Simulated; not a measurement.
# AlGaN2: geometry relaxation (part 1 of 2)

System: AlGaN2 (C2, 4 atoms in the cell).
Method: DFT PBEsol, scalar-relativistic, plane waves, PAW, PAW set soft_1, no spin polarisation.

The structure derives from a Materials Project entry.

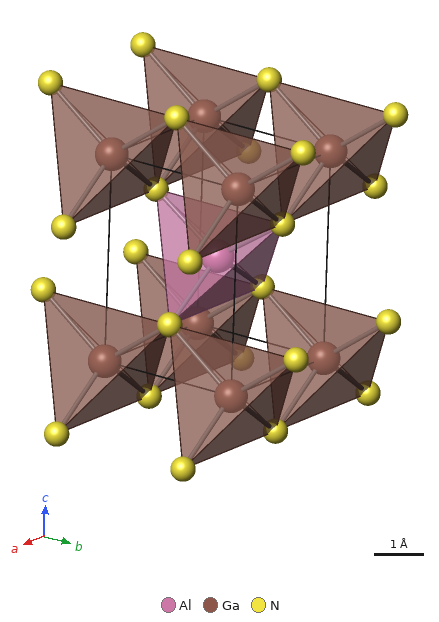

Fig. 1: The starting structure (polyhedral view of the cell of the calculation, seen at an oblique angle; polyhedra are completed across the faces of the cell).

## Input file
```yaml
crystal:
  lattice:
    - [3.1426653957, -0.0864232984, -0.0864232984]
    - [-0.0864232984, 3.1426653957, -0.0864232984]
    - [-0.1216279747, -0.1216279747, 4.4228354446]
  atoms:
    - { symbol: Al, position: [0.5, 0.5, 0.5] }
    - { symbol: Ga, position: [0.0, 0.0, 0.0] }
    - { symbol: "N", position: [0.5, 0.0, 0.7396108492] }
    - { symbol: "N", position: [0.0, 0.5, 0.2603891508] }
basis:
  ecutwfc: 520.0
kpoints:
  mp_grid: { grid: [8, 8, 6] }
hamiltonian:
  xc: pbesol
  pseudopotentials: { kind: paw, paw: { folder: soft_1 } }
scf:
  occupations: { method: gaussian, width: 0.05 }
output:
  forces: true
  stress: true
  eigenvalues: true
  write_density: true
  write_potential: true
  elf: true
  volumetric_format: npy
relax:
  adjacent_minimum: "off"
  f_tol: 0.01
  max_steps: 30
```

Machine: 1 thread of Arm Neoverse V2, 24 GiB of memory available, shared host.

Command:
```bash
dft run input.yaml --threads 1 --pin off --max-ram 2048MiB --backend cpu --events-out ev --progress --plain --runs-dir out
```

## Output
```
Warning: [file] the record states the generating functional pbe (its physics header spells it `PBE`), which answers neither for hamiltonian.xc's functional nor for the pbesol family's — results may be inconsistent (PPs are generated against a specific XC)
Warning: [file] the record states the generating functional pbe (its physics header spells it `PBE`), which answers neither for hamiltonian.xc's functional nor for the pbesol family's — results may be inconsistent (PPs are generated against a specific XC)
Warning: [file] the record states the generating functional pbe (its physics header spells it `PBE`), which answers neither for hamiltonian.xc's functional nor for the pbesol family's — results may be inconsistent (PPs are generated against a specific XC)
Warning: output.stress: scf.convergence.dr2_threshold = 1e-7 eV (the SCF's general default) is looser than the 4e-10 eV advised for a printed stress (1e-10 eV for each atom of the cell: 4). What an SCF threshold leaves in a stress goes as its square root, and in the free energy as the threshold itself, and one threshold admits the most on a small cell: of the crystals measured, under no hybrid functional and no lock of the moments, on runs that ended without the residual-converged pass, on stresses that held no estimate of that error, the worst erred by over 100 MPa in a component at 1e-7 eV an atom and by under 5 at 1e-10. Every solve of this run answers to scf.convergence.dr2_threshold, and the tensor of one is reported: a single SCF on the reported geometry and on this run's grids (its basis.xc_grid and basis.ecutrho_ratio typed), with scf.convergence.dr2_threshold at 4e-10 eV or tighter, prints it and tightens no other solve. Else set scf.convergence.dr2_threshold to 4e-10 eV or tighter. The threshold is an SCF's pass mark: one that does not reach it within its budget of iterations ends unconverged, or closes short of it on a stop that the run arms, and scf.convergence.dr2_threshold's page says what that costs each kind of run
Engine: dft, aarch64-unknown-linux-gnu
Pseudopotentials: kind: paw
Pseudopotential: Al, paw, valence charge 3, recommended cutoff 420 eV (normal), [file]
Pseudopotential: Ga, paw, valence charge 13, recommended cutoff 420 eV (normal), [file]
Pseudopotential: N, paw, valence charge 5, recommended cutoff 420 eV (normal), [file]
Functional definition: PBEsol
  exchange = pbesol_x
  correlation = pbesol_c
Crystal: 4 atoms, lattice volume = 43.581 Å³
Basis set: ecut = 520 eV, 1169 PW (Γ), exchange–correlation on 48×48×72 points (8 copies of the dense FFT grid, shifted against one another)
Bands: 17, of which v1, the nominal top of the filled ones, is band 13 counted from 1 (12 counted from 0)
Symmetry: 2 space group operations
Space group: C2 (ITA 5), of the structure as read, at distance tolerance 3.5e-5 Å
k-points: 114 of 384 (time reversal used)
Non-local potential: Al, projectors of the file, l = 0: 2, l = 1: 2, l = 2: 1
Non-local potential: Ga, projectors of the file, l = 0: 2, l = 1: 2, l = 2: 3, l = 3: 1
Non-local potential: N, projectors of the file, l = 0: 2, l = 1: 2, l = 2: 1
PAW form: soft (Blöchl's): semilocal exchange-correlation on the pseudo side does not see the compensation charge
PAW frozen core: Al, regenerated for the run's functional, and the local potential with it (the file was generated under x = pbe(κ = 0.804, μ = 0.2195149727645171), c = pbe(β = 0.06672455060314922))
PAW frozen core: Ga, regenerated for the run's functional, and the local potential with it (the file was generated under x = pbe(κ = 0.804, μ = 0.2195149727645171), c = pbe(β = 0.06672455060314922))
PAW frozen core: N, regenerated for the run's functional, and the local potential with it (the file was generated under x = pbe(κ = 0.804, μ = 0.2195149727645171), c = pbe(β = 0.06672455060314922))
PAW one-centre angular grid: Al, 110 points (default); XC on 64 Gauss nodes
PAW one-centre angular grid: Ga, 590 points (default); XC on 64 Gauss nodes
PAW one-centre angular grid: N, 110 points (default); XC on 64 Gauss nodes
Initial density: superposition of atomic densities (chi_scale 0.1, normalization cell, long waves kept (reshape's long-wave potential 0.05 eV rms))
Initial wavefunctions: pseudopotential atomic-orbital guess
Functional: x = pbesol(κ = 0.804, μ = 0.12345679012345678), c = pbesol(β = 0.046)
SCF iter   1: F=—  HF=-5030.423436 eV  |F-HF|=—  |Δ(HF+E_count)|=         —  Δρ=1.20e-1  dr2=6.09e0  ethr=3.10e-3  ⟨swp⟩=5.4  Hψ=9349  notcnv=0
preconditioner: auto → none  [insulator: Δε(μ)=3.527 eV  Ē_g=16.378 eV  σ=0.050 eV  W_gap=1.00  n_scr=10 (ndim 8)  ℏωp=28.7 eV  f_vac=0.000  D(μ)=0.00/eV (n_scr^D=0)  ε∞_Penn≈4.1]
SCF iter   2: F=—  HF=-5028.665537 eV  |F-HF|=—  |Δ(HF+E_count)|=    1.76e0  Δρ=3.68e-2  dr2=3.53e-1  ethr=3.10e-3  ⟨swp⟩=2.7  Hψ=4942  notcnv=0
SCF iter   3: F=—  HF=-5028.561376 eV  |F-HF|=—  |Δ(HF+E_count)|=   1.04e-1  Δρ=1.37e-2  dr2=3.73e-2  ethr=1.36e-3  ⟨swp⟩=2.9  Hψ=3687  notcnv=0
SCF iter   4: F=—  HF=-5028.554253 eV  |F-HF|=—  |Δ(HF+E_count)|=   7.12e-3  Δρ=2.95e-3  dr2=3.29e-3  ethr=1.43e-4  ⟨swp⟩=2.0  Hψ=3847  notcnv=0
SCF iter   5: F=—  HF=-5028.551563 eV  |F-HF|=—  |Δ(HF+E_count)|=   2.69e-3  Δρ=3.88e-4  dr2=3.01e-5  ethr=1.27e-5  ⟨swp⟩=2.0  Hψ=3840  notcnv=0
SCF iter   6: F=—  HF=-5028.551591 eV  |F-HF|=—  |Δ(HF+E_count)|=   2.74e-5  Δρ=1.28e-4  dr2=4.05e-6  ethr=9.62e-9  ⟨swp⟩=10.7  Hψ=18988  notcnv=0
SCF iter   7: F=-5028.551591 eV  HF=-5028.551591 eV  |F-HF|=3.06e-9  |Δ(HF+E_count)|=   6.69e-7  Δρ=1.31e-5  dr2=4.22e-8  ethr=9.62e-9  ⟨swp⟩=9.2  Hψ=15896  notcnv=0
SCF 1 converged in 7 iterations: F = -5028.551591 eV  dr2 = 4.22e-8
  Residual-converged pass: ⟨swp⟩=1.0  Hψ=2395  notcnv=0  max |occ|·‖R‖ = 7.0e-9 eV (tolerance 1.0e-8 eV)  dr2=4.22e-8  dr2_onsite=1.03e-8  max |Δocc| = 2.5e-270
  greatest PAW one-centre occupation: 0.995 electrons in one spin orbital (limit 2), on the Ga atom at site 1 (counted from 0), in its partial waves of l = 2
relax step   1: F+E_penalty+E_count = -5028.55159126 eV  Δ(F+E_penalty+E_count) = +0.000e0 eV  max|allowed force component| = 5.594e-1 eV/Å  Δτ_max = 0.0000 Å  (7 SCF iters, dr2 threshold 2.50e-6 eV, accepted)
Initial density: handed on by an earlier stage of this run
Initial wavefunctions: those handed on with the density
iter 1 solved again at ethr=5.41e-6 eV; its pass at ethr=3.10e-3 eV (dr2=1.41e-3 eV) is discarded
SCF iter   1: F=—  HF=-5028.570160 eV  |F-HF|=—  |Δ(HF+E_count)|=         —  Δρ=2.73e-3  dr2=1.43e-3  ethr=5.41e-6  ⟨swp⟩=1.0  Hψ=7139  notcnv=0
preconditioner: auto → none  [insulator: Δε(μ)=2.410 eV  Ē_g=15.514 eV  σ=0.050 eV  W_gap=1.00  n_scr=10 (ndim 8)  ℏωp=28.7 eV  f_vac=0.000  D(μ)=0.00/eV (n_scr^D=0)  ε∞_Penn≈4.4]
SCF iter   2: F=—  HF=-5028.569694 eV  |F-HF|=—  |Δ(HF+E_count)|=   4.65e-4  Δρ=1.06e-3  dr2=1.58e-4  ethr=5.41e-6  ⟨swp⟩=2.1  Hψ=3390  notcnv=0
SCF iter   3: F=—  HF=-5028.569685 eV  |F-HF|=—  |Δ(HF+E_count)|=   9.81e-6  Δρ=1.46e-4  dr2=3.10e-6  ethr=6.08e-7  ⟨swp⟩=3.0  Hψ=3921  notcnv=0
iter 4 did not close the SCF: its close was put off for the readings that it lacked (scf_convergence_deferred on its scf_iter line)
SCF iter   4: F=-5028.569689 eV  HF=-5028.569689 eV  |F-HF|=8.25e-8  |Δ(HF+E_count)|=   4.89e-6  Δρ=2.52e-5  dr2=2.05e-7  ethr=1.19e-8  ⟨swp⟩=2.0  Hψ=3385  notcnv=0
iter 5 did not close the SCF: its close was put off for the readings that it lacked (scf_convergence_deferred on its scf_iter line)
SCF iter   5: F=-5028.569689 eV  HF=-5028.569690 eV  |F-HF|=9.41e-8  |Δ(HF+E_count)|=   7.50e-8  Δρ=1.27e-5  dr2=5.70e-8  ethr=7.89e-10  ⟨swp⟩=2.0  Hψ=3407  notcnv=0
SCF iter   6: F=-5028.569689 eV  HF=-5028.569689 eV  |F-HF|=2.93e-9  |Δ(HF+E_count)|=   3.22e-8  Δρ=2.75e-6  dr2=1.64e-9  ethr=2.19e-10  ⟨swp⟩=5.0  Hψ=11186  notcnv=0
SCF 2 converged in 6 iterations: F = -5028.569689 eV  dr2 = 1.64e-9
relax step   2: F+E_penalty+E_count = -5028.56968948 eV  Δ(F+E_penalty+E_count) = -1.810e-2 eV  max|allowed force component| = 3.836e-1 eV/Å  Δτ_max = 0.0117 Å  (6 SCF iters, dr2 threshold 1.96e-5 eV, accepted)
SCF iter   1: F=—  HF=-5028.589421 eV  |F-HF|=—  |Δ(HF+E_count)|=         —  Δρ=5.42e-3  dr2=6.22e-3  ethr=2.51e-4  ⟨swp⟩=3.7  Hψ=6521  notcnv=0
preconditioner: auto → none  [insulator: Δε(μ)=2.327 eV  Ē_g=15.502 eV  σ=0.050 eV  W_gap=1.00  n_scr=10 (ndim 8)  ℏωp=28.7 eV  f_vac=0.000  D(μ)=0.00/eV (n_scr^D=0)  ε∞_Penn≈4.4]
SCF iter   2: F=—  HF=-5028.587299 eV  |F-HF|=—  |Δ(HF+E_count)|=   2.12e-3  Δρ=2.05e-3  dr2=6.31e-4  ethr=2.39e-5  ⟨swp⟩=3.0  Hψ=4614  notcnv=0
SCF iter   3: F=—  HF=-5028.587268 eV  |F-HF|=—  |Δ(HF+E_count)|=   3.17e-5  Δρ=3.13e-4  dr2=1.39e-5  ethr=2.43e-6  ⟨swp⟩=2.9  Hψ=3918  notcnv=0
iter 4 did not close the SCF: its close was put off for the readings that it lacked (scf_convergence_deferred on its scf_iter line)
SCF iter   4: F=-5028.587289 eV  HF=-5028.587288 eV  |F-HF|=1.56e-7  |Δ(HF+E_count)|=   2.08e-5  Δρ=4.57e-5  dr2=5.09e-7  ethr=5.36e-8  ⟨swp⟩=2.4  Hψ=3442  notcnv=0
iter 5 did not close the SCF: its close was put off for the readings that it lacked (scf_convergence_deferred on its scf_iter line)
SCF iter   5: F=-5028.587289 eV  HF=-5028.587289 eV  |F-HF|=9.04e-8  |Δ(HF+E_count)|=   3.51e-7  Δρ=1.50e-5  dr2=7.09e-8  ethr=1.96e-9  ⟨swp⟩=2.0  Hψ=3396  notcnv=0
SCF iter   6: F=-5028.587289 eV  HF=-5028.587289 eV  |F-HF|=2.06e-8  |Δ(HF+E_count)|=   2.68e-8  Δρ=5.46e-6  dr2=9.12e-9  ethr=2.73e-10  ⟨swp⟩=5.0  Hψ=11337  notcnv=0
SCF 3 converged in 6 iterations: F = -5028.587289 eV  dr2 = 9.12e-9
relax step   3: F+E_penalty+E_count = -5028.58728874 eV  Δ(F+E_penalty+E_count) = -1.760e-2 eV  max|allowed force component| = 1.385e-2 eV/Å  Δτ_max = 0.0226 Å  (6 SCF iters, dr2 threshold 9.20e-6 eV, accepted)
iter 1 solved again at ethr=3.57e-11 eV; its pass at ethr=3.10e-3 eV (dr2=9.28e-9 eV) is discarded
SCF iter   1: F=—  HF=-5028.587276 eV  |F-HF|=—  |Δ(HF+E_count)|=         —  Δρ=5.50e-6  dr2=9.28e-9  ethr=3.57e-11  ⟨swp⟩=1.0  Hψ=6623  notcnv=0
preconditioner: auto → none  [insulator: Δε(μ)=2.337 eV  Ē_g=15.503 eV  σ=0.050 eV  W_gap=1.00  n_scr=10 (ndim 8)  ℏωp=28.7 eV  f_vac=0.000  D(μ)=0.00/eV (n_scr^D=0)  ε∞_Penn≈4.4]
iter 2 did not close the SCF: its close was put off for the readings that it lacked (scf_convergence_deferred on its scf_iter line)
SCF iter   2: F=-5028.587289 eV  HF=-5028.587289 eV  |F-HF|=1.68e-9  |Δ(HF+E_count)|=   1.25e-5  Δρ=2.07e-6  dr2=9.29e-10  ethr=3.57e-11  ⟨swp⟩=2.0  Hψ=3420  notcnv=0
iter 3 did not close the SCF: its close was put off for the readings that it lacked (scf_convergence_deferred on its scf_iter line)
SCF iter   3: F=-5028.587289 eV  HF=-5028.587289 eV  |F-HF|=4.18e-11  |Δ(HF+E_count)|=  5.97e-10  Δρ=8.14e-7  dr2=7.38e-11  ethr=3.57e-12  ⟨swp⟩=2.1  Hψ=3351  notcnv=0
iter 4 did not close the SCF: its close was put off for the readings that it lacked (scf_convergence_deferred on its scf_iter line)
SCF iter   4: F=-5028.587289 eV  HF=-5028.587289 eV  |F-HF|=8.19e-12  |Δ(HF+E_count)|=  4.82e-11  Δρ=1.27e-7  dr2=7.49e-12  ethr=1.00e-12  ⟨swp⟩=1.0  Hψ=1938  notcnv=0
iter 5 did not close the SCF: its close was put off for the readings that it lacked (scf_convergence_deferred on its scf_iter line)
SCF iter   5: F=-5028.587289 eV  HF=-5028.587289 eV  |F-HF|=9.09e-13  |Δ(HF+E_count)|=  2.73e-12  Δρ=5.04e-8  dr2=4.92e-13  ethr=1.00e-12  ⟨swp⟩=1.0  Hψ=1938  notcnv=0
SCF iter   6: F=-5028.587289 eV  HF=-5028.587289 eV  |F-HF|=0.00e0  |Δ(HF+E_count)|=    0.00e0  Δρ=1.50e-8  dr2=2.63e-14  ethr=1.00e-12  ⟨swp⟩=3.0  Hψ=6801  notcnv=0
SCF 4 converged in 6 iterations: F = -5028.587289 eV  dr2 = 2.63e-14
relax step   4: F+E_penalty+E_count = -5028.58728875 eV  Δ(F+E_penalty+E_count) = -1.326e-8 eV  max|allowed force component| = 1.383e-2 eV/Å  Δτ_max = 0.0000 Å  (6 SCF iters, accepted)
SCF iter   1: F=—  HF=-5028.587292 eV  |F-HF|=—  |Δ(HF+E_count)|=         —  Δρ=2.13e-4  dr2=1.33e-5  ethr=4.73e-7  ⟨swp⟩=2.1  Hψ=5341  notcnv=0
preconditioner: auto → none  [insulator: Δε(μ)=2.337 eV  Ē_g=15.502 eV  σ=0.050 eV  W_gap=1.00  n_scr=10 (ndim 8)  ℏωp=28.7 eV  f_vac=0.000  D(μ)=0.00/eV (n_scr^D=0)  ε∞_Penn≈4.4]
SCF iter   2: F=—  HF=-5028.587299 eV  |F-HF|=—  |Δ(HF+E_count)|=   6.94e-6  Δρ=7.27e-5  dr2=7.17e-7  ethr=5.13e-8  ⟨swp⟩=2.6  Hψ=4290  notcnv=0
iter 3 did not close the SCF: its close was put off for the readings that it lacked (scf_convergence_deferred on its scf_iter line)
SCF iter   3: F=-5028.587299 eV  HF=-5028.587299 eV  |F-HF|=4.53e-8  |Δ(HF+E_count)|=   7.29e-8  Δρ=1.90e-5  dr2=4.48e-8  ethr=2.76e-9  ⟨swp⟩=3.0  Hψ=3851  notcnv=0
iter 4 did not close the SCF: its close was put off for the readings that it lacked (scf_convergence_deferred on its scf_iter line)
SCF iter   4: F=-5028.587299 eV  HF=-5028.587299 eV  |F-HF|=2.03e-10  |Δ(HF+E_count)|=   5.05e-8  Δρ=1.86e-6  dr2=7.75e-10  ethr=1.72e-10  ⟨swp⟩=2.6  Hψ=3724  notcnv=0
iter 5 did not close the SCF: its close was put off for the readings that it lacked (scf_convergence_deferred on its scf_iter line)
SCF iter   5: F=-5028.587299 eV  HF=-5028.587299 eV  |F-HF|=7.89e-10  |Δ(HF+E_count)|=  5.47e-10  Δρ=1.07e-6  dr2=3.69e-10  ethr=2.98e-12  ⟨swp⟩=2.0  Hψ=3415  notcnv=0
SCF iter   6: F=-5028.587299 eV  HF=-5028.587299 eV  |F-HF|=4.55e-12  |Δ(HF+E_count)|=  2.86e-10  Δρ=1.96e-7  dr2=6.04e-12  ethr=1.42e-12  ⟨swp⟩=4.0  Hψ=9720  notcnv=0
SCF 5 converged in 6 iterations: F = -5028.587299 eV  dr2 = 6.04e-12
relax step   5: F+E_penalty+E_count = -5028.58729949 eV  Δ(F+E_penalty+E_count) = -1.074e-5 eV  max|allowed force component| = 6.313e-3 eV/Å  Δτ_max = 0.0010 Å  (6 SCF iters, accepted)
```

Time and hardware: the PBEsol relaxation behind this (4 atoms in its input) took 55 s of wall time on one thread of Arm Neoverse V2. The machine was shared, and the program was a development build.
